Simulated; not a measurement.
# CH2SSi: single-point calculation

The run: single-point calculation of CH2SSi. Method and program: RKS B3LYP-D4/def2-TZVPP.

The geometry is a minimum found at another level. The geometry comes from this level: PBE0-D4/def2-TZVP.

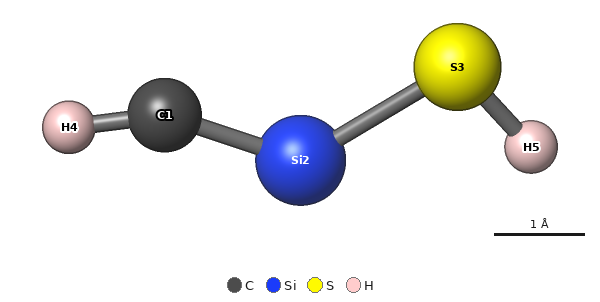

**Figure 1.** The input geometry (ball-and-stick view, seen at a tilt; atoms are numbered from 1 in the order of the input).

## Results in brief

```tsv
quantity	value
outcome	converged
total energy	−19781.4984 eV
mean-field energy	−19781.3101 eV
dispersion energy	−0.1884 eV
SCF solution under orbital rotations	stable
hardware	2 threads of Intel Xeon @ 2.50GHz, 180 GiB of memory available, shared host
wall time	4.3 s (CPU time 6 s)
peak memory	0.24 GiB
```

## Input file
```yaml
crystal:
  periodic: [false, false, false]
  atoms:
    - {symbol: C, position_ang: [-1.493556, 0.123293, -0.474770]}
    - {symbol: Si, position_ang: [-0.137100, -0.291028, 0.360698]}
    - {symbol: S, position_ang: [1.800019, 0.382235, -0.136440]}
    - {symbol: H, position_ang: [-2.560449, 0.066830, -0.621484]}
    - {symbol: H, position_ang: [2.391086, -0.281330, 0.871996]}
basis:
  gaussian: {orbitals: def2-TZVPP}
hamiltonian: {xc: {name: B3LYP}, dispersion: d4}
```

Launched with:
```bash
dft run in.yaml --threads 2 --pin off --events-out ev --progress --plain --max-ram 4352MiB
```

## Log
```
Functional definition: B3LYP
  name "B3LYP"
  cite "Stephens, Devlin, Chabalowski & Frisch, J. Phys. Chem. 98, 11623 (1994) doi:10.1021/j100096a001"
  cite "Becke, Phys. Rev. A 38, 3098 (1988) doi:10.1103/PhysRevA.38.3098"
  cite "Lee, Yang & Parr, Phys. Rev. B 37, 785 (1988) doi:10.1103/PhysRevB.37.785"
  cite "Vosko, Wilk & Nusair, Can. J. Phys. 58, 1200 (1980) doi:10.1139/p80-159"
  parameter a0 = 0.2
  parameter ax = 0.72
  parameter ac = 0.81
  exchange = (1 - a0 - ax)*slater_x + ax*b88_x + a0*exact_x
  correlation = (1 - ac)*vwn_rpa_c + ac*lyp_c
885 factors; their error is unknown
mean field evaluation 1: about -19764.3967 eV, gradient 7.8e1 eV
mean field evaluation 2: about -19701.8690 eV, gradient 1.3e2 eV
mean field evaluation 4: about -19780.9024 eV, gradient 1.2e1 eV
mean field evaluation 8: about -19781.2933 eV, gradient 1.3e-1 eV
mean field evaluation 16: about -19781.3099 eV, gradient 2.8e-4 eV
mean field -19781.30987469 eV, -726.9497296413 hartree, gradient 4.7e-5 eV, S^2 0.000000; 0 other end points of the search recorded, 0 dependent functions left out
reference -19781.31008912 eV, -726.9497375215 hartree; 19, 19 occupied and 124, 124 virtual orbitals, 885 factors
Total energy: -19781.49844504 eV, -726.9566594740 hartree
```
